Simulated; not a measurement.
C$_{5}$H$_{11}$F$_{3}$Si (charge −1): single-point calculation

System: C$_{5}$H$_{11}$F$_{3}$Si, charge −1, multiplicity 2.
Method: UKS B3LYP/aug-pcseg-2.

Some settings of this run were made unusual or wrong on purpose. The geometry comes from this level: PBE0-D4/def2-TZVP.

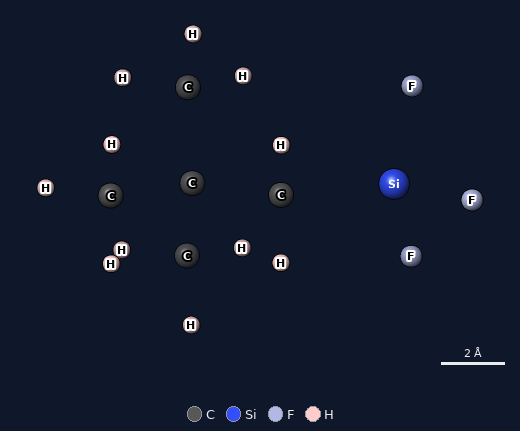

Fig. 1: The structure as given in the input (ball-and-stick view, seen on its broad side). Sticks are drawn by distance; a stretched bond gets none, so the picture shows separate pieces.

Input file:
```yaml
crystal:
  periodic: [false, false, false]
  atoms:
    - {symbol: C, position_ang: [0.328706, -2.319367, -2.707099]}
    - {symbol: C, position_ang: [0.864275, -0.788391, 0.233327]}
    - {symbol: C, position_ang: [4.110637, -1.089950, 1.048536]}
    - {symbol: C, position_ang: [-1.001717, -2.238223, 2.619272]}
    - {symbol: C, position_ang: [0.150239, 2.516846, 0.004061]}
    - {symbol: Si, position_ang: [-3.589219, 3.742972, -0.927586]}
    - {symbol: F, position_ang: [-4.694677, 2.630966, -4.032328]}
    - {symbol: F, position_ang: [-3.670667, 7.218811, -1.031309]}
    - {symbol: F, position_ang: [-5.996732, 2.762434, 1.383323]}
    - {symbol: H, position_ang: [1.609796, -1.294778, -4.466781]}
    - {symbol: H, position_ang: [-1.985981, -2.250100, -3.349490]}
    - {symbol: H, position_ang: [0.980962, -4.629862, -2.572939]}
    - {symbol: H, position_ang: [4.577512, -0.026852, 3.155437]}
    - {symbol: H, position_ang: [4.728296, -3.406796, 1.236421]}
    - {symbol: H, position_ang: [5.520221, -0.081749, -0.619920]}
    - {symbol: H, position_ang: [-3.346011, -2.170521, 2.094051]}
    - {symbol: H, position_ang: [-0.694344, -1.152367, 4.743820]}
    - {symbol: H, position_ang: [-0.377634, -4.546110, 2.876119]}
    - {symbol: H, position_ang: [0.686223, 3.602468, 2.094043]}
    - {symbol: H, position_ang: [1.598595, 3.541251, -1.634876]}
basis:
  gaussian: {orbitals: aug-pcseg-2}
total_charge: -1
magnetization: {spin_polarized: true, initial_magnetization: 1}
hamiltonian: {xc: {name: B3LYP}}
```

Command:
```bash
dft run in.yaml --threads 4 --pin off --events-out ev --progress --plain --max-ram 41984MiB --backend cuda --devices 0, --max-vram 37GiB
```

Output:
```
Functional definition: B3LYP
  name "B3LYP"
  cite "Stephens, Devlin, Chabalowski & Frisch, J. Phys. Chem. 98, 11623 (1994) doi:10.1021/j100096a001"
  cite "Becke, Phys. Rev. A 38, 3098 (1988) doi:10.1103/PhysRevA.38.3098"
  cite "Lee, Yang & Parr, Phys. Rev. B 37, 785 (1988) doi:10.1103/PhysRevB.37.785"
  cite "Vosko, Wilk & Nusair, Can. J. Phys. 58, 1200 (1980) doi:10.1139/p80-159"
  parameter a0 = 0.2
  parameter ax = 0.72
  parameter ac = 0.81
  exchange = (1 - a0 - ax)*slater_x + ax*b88_x + a0*exact_x
  correlation = (1 - ac)*vwn_rpa_c + ac*lyp_c
2624 factors; their error is unknown
mean field evaluation 1: about -21279.5426 eV, gradient 6.5e1 eV
mean field evaluation 2: about -19574.5625 eV, gradient 3.3e2 eV
mean field evaluation 4: about -20231.7494 eV, gradient 3.2e2 eV
mean field evaluation 8: about -21324.4468 eV, gradient 5.0e0 eV
mean field evaluation 16: about -21332.3661 eV, gradient 1.3e-1 eV
mean field evaluation 32: about -21286.9358 eV, gradient 7.4e1 eV
mean field evaluation 64: about -21331.4995 eV, gradient 1.5e-2 eV
mean field evaluation 96: about -21328.4396 eV, gradient 9.3e0 eV
mean field evaluation 128: about -21322.0952 eV, gradient 2.3e1 eV
mean field evaluation 160: about -21324.8346 eV, gradient 1.2e1 eV
mean field evaluation 192: about -21332.0157 eV, gradient 3.7e0 eV
mean field -21332.36646561 eV, -783.9500080138 hartree, gradient 5.1e-6 eV, S^2 9.436072; 12 other end points of the search recorded, 0 dependent functions left out
reference -21332.36728915 eV, -783.9500382786 hartree; 42, 41 occupied and 629, 630 virtual orbitals, 2624 factors
Total energy: -21332.36728915 eV, -783.9500382786 hartree
```

What the run reported:

```json
{"quantity": "outcome", "value": "converged"}
{"quantity": "total energy", "value": "−21332.3673 eV"}
{"quantity": "⟨S²⟩", "value": "9.436"}
{"quantity": "SCF solution under orbital rotations", "value": "stable"}
{"quantity": "hardware", "value": "4 CPU threads and a GPU, shared host"}
{"quantity": "wall time", "value": "69 s (CPU time 60 s)"}
{"quantity": "peak memory", "value": "2 GiB"}
```

A setting was made wrong on purpose: apart. The run converged all the same; its numbers are those of the faulty input and shouldn't be used. ⟨S²⟩ is 9.44 against 0.75 for a pure state: the solution is spin-contaminated.

Hardware: one NVIDIA H100 GPU, with 4 threads of AMD EPYC 7R13. The machine and GPU were shared with other jobs. The program was a development build.
